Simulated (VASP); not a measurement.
**How U changes CoSi**

Aim: follow the moments and the gap of CoSi as U grows. The start is a cell from a database of measured crystal structures.

Method: PBE, spin-polarised from a ferromagnetic start; plane waves and PAW (Co, Si), in the first sound run; inputs show where later runs differ, in VASP 6.6.1.

The database entry behind the starting cell differs from later determinations by our own check (0.1 to 0.3 % short, probably kX units), so it need not match the best structure at ambient conditions.

## 1. Starting point

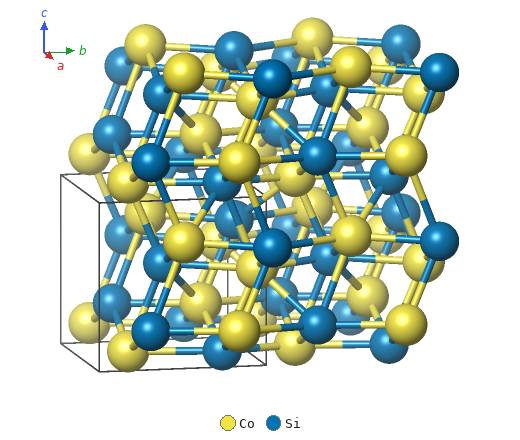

The starting structure, seen slightly off an axis (cobalt yellow, silicon blue). 2×2×2 cells are drawn.

## 2. Series over U, start order fm, U 0

U penalises partly filled orbitals; repeating the run over U shows how far moments and gap depend on it.

INCAR

```
SYSTEM = CoSi
PREC = Normal
ENCUT = 350
EDIFF = 1E-06
NELM = 150
ISMEAR = 0
SIGMA = 0.05
LREAL = .FALSE.
ALGO = Normal
GGA = PE
NBANDS = 40
ISPIN = 2
MAGMOM = 2 2 2 2 0 0 0 0
LASPH = .TRUE.
LMAXMIX = 4
LORBIT = 11
LWAVE = .FALSE.
LCHARG = .FALSE.
AMIX = 0.2
BMIX = 1E-04
AMIX_MAG = 0.8
BMIX_MAG = 1E-04
NEDOS = 1200
```

POSCAR

```
CoSi
1.0
    4.4380000000      0.0000000000      0.0000000000
    0.0000000000      4.4380000000      0.0000000000
    0.0000000000      0.0000000000      4.4380000000
Co Si
4 4
Direct
    0.8600000000      0.6400000000      0.3600000000
    0.6400000000      0.3600000000      0.8600000000
    0.3600000000      0.8600000000      0.6400000000
    0.1400000000      0.1400000000      0.1400000000
    0.1570000000      0.3430000000      0.6570000000
    0.3430000000      0.6570000000      0.1570000000
    0.6570000000      0.1570000000      0.3430000000
    0.8430000000      0.8430000000      0.8430000000
```

KPOINTS

```
Automatic mesh
0
Gamma
4 4 4
0 0 0
```

The projector-augmented-wave data sets are Co and Si (PBE family, release 64).

Command:

```bash
mpirun -np 1 vasp_std
```

The program printed:

```text
[banner, memory and clock lines left out]
running    1 mpi-ranks, on    1 nodes
 distrk:  each k-point on    1 cores,    1 groups
 distr:  one band on    1 cores,    1 groups

 POSCAR found type information on POSCAR CoSi
 POSCAR found :  2 types and       8 ions
 LDA part: xc-table for (Slater+PW92), standard interpolation
 POSCAR, INCAR and KPOINTS ok, starting setup
 FFT: planning ... GRIDC
 FFT: planning ... GRID_SOFT
 FFT: planning ... GRID
 WAVECAR not read
 entering main loop
       N       E                     dE             d eps       ncg     rms          rms(c)
DAV:   1     0.288161168230E+03    0.28816E+03   -0.16478E+04  1760   0.110E+03
DAV:   2    -0.372736841032E+02   -0.32543E+03   -0.30412E+03  1768   0.285E+02
DAV:   3    -0.586025865965E+02   -0.21329E+02   -0.20358E+02  2112   0.875E+01
DAV:   4    -0.592301589953E+02   -0.62757E+00   -0.62507E+00  2064   0.142E+01
DAV:   5    -0.592535825670E+02   -0.23424E-01   -0.23418E-01  2320   0.257E+00    0.298E+01
DAV:   6    -0.553984899756E+02    0.38551E+01   -0.25265E+01  2232   0.667E+01    0.146E+01
DAV:   7    -0.547762477361E+02    0.62224E+00   -0.38130E+00  2232   0.262E+01    0.103E+01
DAV:   8    -0.547663783193E+02    0.98694E-02   -0.79848E-01  2592   0.751E+00    0.442E+00
DAV:   9    -0.547455019286E+02    0.20876E-01   -0.14777E-01  2288   0.409E+00    0.221E+00
DAV:  10    -0.547387410343E+02    0.67609E-02   -0.11290E-02  2016   0.714E-01    0.951E-01
DAV:  11    -0.547376448457E+02    0.10962E-02   -0.20776E-03  2584   0.403E-01    0.461E-01
DAV:  12    -0.547376702753E+02   -0.25430E-04   -0.28127E-03  2432   0.558E-01    0.192E-01
DAV:  13    -0.547377484072E+02   -0.78132E-04   -0.53637E-04  2160   0.179E-01    0.807E-02
DAV:  14    -0.547377656536E+02   -0.17246E-04   -0.56624E-05  2104   0.664E-02    0.328E-02
DAV:  15    -0.547377713081E+02   -0.56545E-05   -0.24294E-05  2408   0.495E-02    0.179E-02
DAV:  16    -0.547377687767E+02    0.25314E-05   -0.41611E-06  1648   0.217E-02    0.635E-03
DAV:  17    -0.547377683620E+02    0.41466E-06   -0.10940E-06   880   0.117E-02
   1 F= -.54737768E+02 E0= -.54736008E+02  d E =-.352082E-02  mag=     0.0003
```

It took 32 s on 1 MPI rank of AMD EPYC 7R43, shared host; peak memory 0.12 GiB.

Lines that name or quote the potential files are left out of all logs, and their timing lines are given in words.

Parts of OUTCAR (step 2):

```text
ion  position               nearest neighbor table
   1  0.860  0.640  0.360-   5 2.28   6 2.33   7 2.33   8 2.33   7 2.47   8 2.47   6 2.47   2 2.72
                             2 2.72   4 2.72   4 2.72   3 2.72   3 2.72
   2  0.640  0.360  0.860-   6 2.28   5 2.33   7 2.33   8 2.33   5 2.47   7 2.47   8 2.47   1 2.72
                             1 2.72   3 2.72   3 2.72   4 2.72   4 2.72
   3  0.360  0.860  0.640-   7 2.28   6 2.33   5 2.33   8 2.33   6 2.47   5 2.47   8 2.47   4 2.72
                             2 2.72   2 2.72   4 2.72   1 2.72   1 2.72
   4  0.140  0.140  0.140-   8 2.28   6 2.33   7 2.33   5 2.33   6 2.47   5 2.47   7 2.47   1 2.72
                             3 2.72   3 2.72   1 2.72   2 2.72   2 2.72
   5  0.157  0.343  0.657-   1 2.28   2 2.33   3 2.33   4 2.33   3 2.47   4 2.47   2 2.47   8 2.75
                             6 2.75   6 2.75   8 2.75   7 2.75   7 2.75
   6  0.343  0.657  0.157-   2 2.28   1 2.33   3 2.33   4 2.33   1 2.47   3 2.47   4 2.47   8 2.75
                             5 2.75   5 2.75   7 2.75   7 2.75   8 2.75
   7  0.657  0.157  0.343-   3 2.28   2 2.33   1 2.33   4 2.33   2 2.47   1 2.47   4 2.47   8 2.75
                             8 2.75   5 2.75   6 2.75   6 2.75   5 2.75
   8  0.843  0.843  0.843-   4 2.28   2 2.33   3 2.33   1 2.33   2 2.47   1 2.47   3 2.47   5 2.75
                             6 2.75   7 2.75   7 2.75   5 2.75   6 2.75

  LATTYP: Found a simple cubic cell.
 ALAT       =     4.4380000000

 Subroutine GETGRP returns: Found 12 space group operations
 (whereof  3 operations were pure point group operations)

The static configuration has the point symmetry C_3 .
 The point group associated with its full space group is T   .

 Found     11 irreducible k-points:

   k-points           NKPTS =     11   k-points in BZ     NKDIM =     11   number of bands    NBANDS=     40

   dimension x,y,z NGX =    20 NGY =   20 NGZ =   20
   dimension x,y,z NGXF=    40 NGYF=   40 NGZF=   40

   ENCUT  =  350.0 eV  25.72 Ry    5.07 a.u.   6.77  6.77  6.77*2*pi/ulx,y,z

   NELECT =      52.0000    total number of electrons

 k-points in reciprocal lattice and weights: Automatic mesh
   0.00000000  0.00000000  0.00000000       0.016
   0.25000000  0.00000000  0.00000000       0.094
   0.50000000  0.00000000  0.00000000       0.047
   0.25000000  0.25000000  0.00000000       0.188
   0.50000000  0.25000000  0.00000000       0.094
  -0.25000000  0.50000000  0.00000000       0.094
   0.50000000  0.50000000  0.00000000       0.047
   0.25000000  0.25000000  0.25000000       0.125
   0.50000000  0.25000000  0.25000000       0.188
   0.50000000  0.50000000  0.25000000       0.094
   0.50000000  0.50000000  0.50000000       0.016

 average (electrostatic) potential at core
       1 -76.3882       2 -76.3882       3 -76.3882       4 -76.3882       5 -77.7158
       6 -77.7158       7 -77.7158       8 -77.7158

 E-fermi :  12.0547

 spin component 1
 k-point     1 :       0.0000    0.0000    0.0000
  band No.  band energies     occupation
    ...
     23      11.2909      1.00000
     24      11.2909      1.00000
     25      12.0507      0.54530
     26      12.0507      0.54530
     27      12.0507      0.54530
     28      14.5196      0.00000
     29      14.5196      0.00000
     30      14.5196      0.00000
     31      14.9841      0.00000
     32      14.9841      0.00000
    ...

 k-point     2 :       0.2500    0.0000    0.0000
  band No.  band energies     occupation
    ...
     22      11.1874      1.00000
     23      11.2995      1.00000
     24      11.4132      1.00000
     25      11.7343      1.00000
     26      11.8856      1.00000
     27      12.7927      0.00000
     28      13.6820      0.00000
     29      13.7103      0.00000
     30      13.9715      0.00000
     31      14.4392      0.00000
    ...

 k-point     3 :       0.5000    0.0000    0.0000
  band No.  band energies     occupation
    ...
     22      11.0231      1.00000
     23      11.3939      1.00000
     24      11.3939      1.00000
     25      11.5941      1.00000
     26      11.5941      1.00000
     27      13.0520      0.00000
     28      13.0520      0.00000
     29      13.5153      0.00000
     30      13.5153      0.00000
     31      16.3523      0.00000
    ...

 k-point     4 :       0.2500    0.2500    0.0000
  band No.  band energies     occupation
    ...
     22      10.9535      1.00000
     23      11.2054      1.00000
     24      11.3818      1.00000
     25      11.5654      1.00000
     26      11.9133      0.99997
     27      12.8374      0.00000
     28      13.6724      0.00000
     29      13.9902      0.00000
     30      14.1162      0.00000
     31      14.4788      0.00000
    ...

 k-point     5 :       0.5000    0.2500    0.0000
  band No.  band energies     occupation
    ...
     22      10.8068      1.00000
     23      11.1960      1.00000
     24      11.1960      1.00000
     25      11.6854      1.00000
     26      11.6854      1.00000
     27      13.2152      0.00000
     28      13.2152      0.00000
     29      14.2237      0.00000
     30      14.2237      0.00000
     31      14.7446      0.00000
    ...

 k-point     6 :      -0.2500    0.5000    0.0000
  band No.  band energies     occupation
    ...
     22      10.8156      1.00000
     23      11.2314      1.00000
     24      11.2314      1.00000
     25      11.7510      1.00000
     26      11.7510      1.00000
     27      12.9320      0.00000
     28      12.9320      0.00000
     29      14.3518      0.00000
     30      14.3518      0.00000
     31      14.8287      0.00000
    ...

  Total       -0.3843009     -0.3843009     -0.3843009     -0.0000000      0.0000000      0.0000000
  in kB       -7.0440115     -7.0440115     -7.0440115     -0.0000000      0.0000000      0.0000000
  external PRESSURE =      -7.0440115 kB  Pullay stress =       0.0000000 kB

  energy-cutoff  :      350.00
  volume of cell :       87.41
      direct lattice vectors                 reciprocal lattice vectors
     4.438000000  0.000000000  0.000000000     0.225326724  0.000000000  0.000000000
     0.000000000  4.438000000  0.000000000     0.000000000  0.225326724  0.000000000
     0.000000000  0.000000000  4.438000000     0.000000000  0.000000000  0.225326724

 POSITION                                       TOTAL-FORCE (eV/Angst)
 -----------------------------------------------------------------------------------
      3.81668      2.84032      1.59768        -0.157192      0.157192     -0.157192
      2.84032      1.59768      3.81668         0.157192     -0.157192     -0.157192
      1.59768      3.81668      2.84032        -0.157192     -0.157192      0.157192
      0.62132      0.62132      0.62132         0.157192      0.157192      0.157192
      0.69677      1.52223      2.91577         0.019682     -0.019682      0.019682
      1.52223      2.91577      0.69677        -0.019682      0.019682      0.019682
      2.91577      0.69677      1.52223         0.019682      0.019682     -0.019682
      3.74123      3.74123      3.74123        -0.019682     -0.019682     -0.019682
 -----------------------------------------------------------------------------------
    total drift:                                0.000001      0.000004     -0.000000

  FREE ENERGIE OF THE ION-ELECTRON SYSTEM (eV)
  ---------------------------------------------------
  free  energy   TOTEN  =       -54.7377683620 eV

  energy  without entropy=      -54.7342475424  energy(sigma->0) =      -54.73600795

 total charge
# of ion       s       p       d       tot
------------------------------------------
    1        0.435   0.615   7.555   8.604
    2        0.435   0.615   7.555   8.604
    3        0.435   0.615   7.555   8.604
    4        0.435   0.615   7.555   8.604
    5        0.728   0.882   0.000   1.610
    6        0.728   0.882   0.000   1.610
    7        0.728   0.882   0.000   1.610
    8        0.728   0.882   0.000   1.610
--------------------------------------------------
tot          4.650   5.988  30.219  40.857

 magnetization (x)
# of ion       s       p       d       tot
------------------------------------------
    1        0.000   0.000  -0.000  -0.000
    2        0.000   0.000  -0.000  -0.000
    3        0.000   0.000  -0.000  -0.000
    4        0.000   0.000  -0.000  -0.000
    5       -0.000  -0.000   0.000  -0.000
    6       -0.000  -0.000   0.000  -0.000
    7       -0.000  -0.000   0.000  -0.000
    8       -0.000  -0.000   0.000  -0.000
--------------------------------------------------
tot         -0.000  -0.000  -0.000  -0.000

[... 4 further parts left out ...]
```

The k-mesh is coarse for a metal.

This step gave:

```
electronic cycles       : 17
electrons               : 52
free energy (TOTEN)     : -54.7378 eV
energy at zero smearing : -54.7360 eV
Fermi energy            : 12.05 eV
metallic                : yes
DOS at the Fermi level  : 2.925 states/eV/cell
```

The spin moment in the PAW sphere vanishes on all atoms.

The density of states has structure finer than the step of the table below, so its rows give means over 1 eV, whole bins alone (the curve runs from -12.0 to 7.95 eV). Peaks (eV: height): total -2.8: 24.2, -2.5: 16.2, -1.2: 18.0, 5.5: 16.2; Co s -6.7: 1.19, -5.4: 0.919, 3.5: 1.35, 5.5: 1.08; Co p -4.5: 1.14, -2.8: 1.25, 5.5: 1.86, 6.5: 1.18; Co d -2.8: 17.0, -1.2: 16.2, -0.8: 12.3, -0.4: 12.0; Si s -11.5: 1.95, -11.1: 2.12, -8.4: 1.76, -8.3: 1.83.

Means over bins of 0.080 eV. Density of states against energy, zero at the Fermi level; means over each step; values in states/eV/cell:

| energy (eV) | total | Co s | Co p | Co d | Si s | Si p |
| --- | --- | --- | --- | --- | --- | --- |
| -11 | 1.47 | 0.178 | 0.114 | 0.0290 | 0.474 | 0.0521 |
| -10 | 1.38 | 0.0793 | 0.138 | 0.0715 | 0.449 | 0.0672 |
| -9 | 1.14 | 0.126 | 0.0823 | 0.0844 | 0.298 | 0.0893 |
| -8 | 2.03 | 0.135 | 0.161 | 0.247 | 0.554 | 0.154 |
| -7 | 2.20 | 0.254 | 0.142 | 0.363 | 0.309 | 0.301 |
| -6 | 1.95 | 0.186 | 0.124 | 0.467 | 0.0535 | 0.385 |
| -5 | 3.66 | 0.262 | 0.322 | 1.06 | 0.131 | 0.645 |
| -4 | 4.31 | 0.0949 | 0.289 | 2.08 | 0.104 | 0.586 |
| -3 | 10.4 | 0.118 | 0.554 | 6.92 | 0.0752 | 0.654 |
| -2 | 9.00 | 0.0374 | 0.266 | 7.09 | 0.0279 | 0.361 |
| -1 | 9.67 | 0.0140 | 0.150 | 8.65 | 0.0267 | 0.125 |
| 0 | 4.31 | 0.0278 | 0.0956 | 3.76 | 0.0246 | 0.119 |
| 1 | 2.79 | 0.0426 | 0.129 | 1.93 | 0.0875 | 0.206 |
| 2 | 4.40 | 0.118 | 0.191 | 2.36 | 0.410 | 0.447 |
| 3 | 3.26 | 0.294 | 0.153 | 1.22 | 0.263 | 0.409 |
| 4 | 3.85 | 0.283 | 0.273 | 1.11 | 0.242 | 0.626 |
| 5 | 2.92 | 0.197 | 0.278 | 0.615 | 0.172 | 0.581 |
| 6 | 4.14 | 0.244 | 0.515 | 0.676 | 0.146 | 0.763 |
| 7 | 2.51 | 0.129 | 0.239 | 0.411 | 0.0939 | 0.545 |

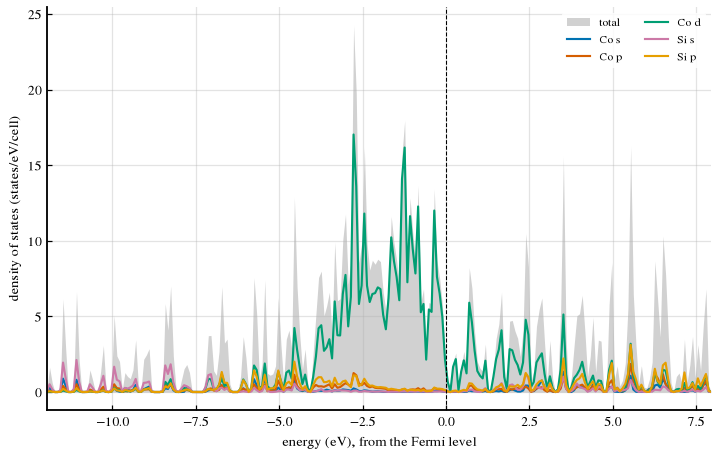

Density of states against energy.

Force by atom:

| atom | x (eV/Å) | y (eV/Å) | z (eV/Å) | size |
| --- | --- | --- | --- | --- |
| Co1 | -0.157 | 0.157 | -0.157 | 0.272 |
| Co2 | 0.157 | -0.157 | -0.157 | 0.272 |
| Co3 | -0.157 | -0.157 | 0.157 | 0.272 |
| Co4 | 0.157 | 0.157 | 0.157 | 0.272 |
| Si5 | 0.020 | -0.020 | 0.020 | 0.034 |
| Si6 | -0.020 | 0.020 | 0.020 | 0.034 |
| Si7 | 0.020 | 0.020 | -0.020 | 0.034 |
| Si8 | -0.020 | -0.020 | -0.020 | 0.034 |

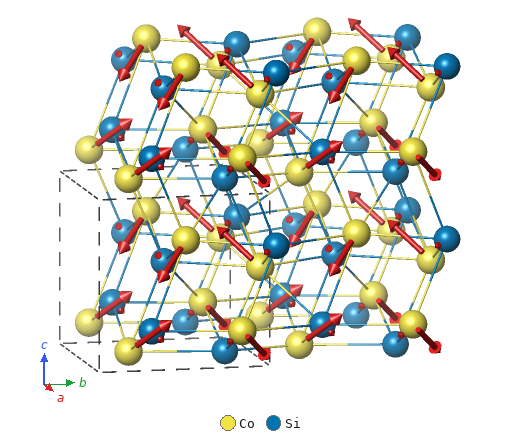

Force as arrows, the longest 0.272 eV/Å. 2×2×2 cells are drawn.

Energy at zero smearing: -54.73601 eV.

(Continued in part 2 of 4.)

[Lines on the potential files, build, host, timing and source positions are cut from VASP's logs without a mark.]

[Logs are printed without paths, hosts, clocks, repeated set-up lines and the standing remarks that a program may print on its own settings, such as how far it seeks lower states.]

[Hosts, paths, dates, database ids (printed as entryN), source tags and the programs' standing remarks are cut or masked in the printed files.]

[Runs that stopped without an error message from VASP are left out.]

[In band tables of VASP the shares of atoms and orbitals are scaled to a sum of 1 inside the atoms' spheres.]
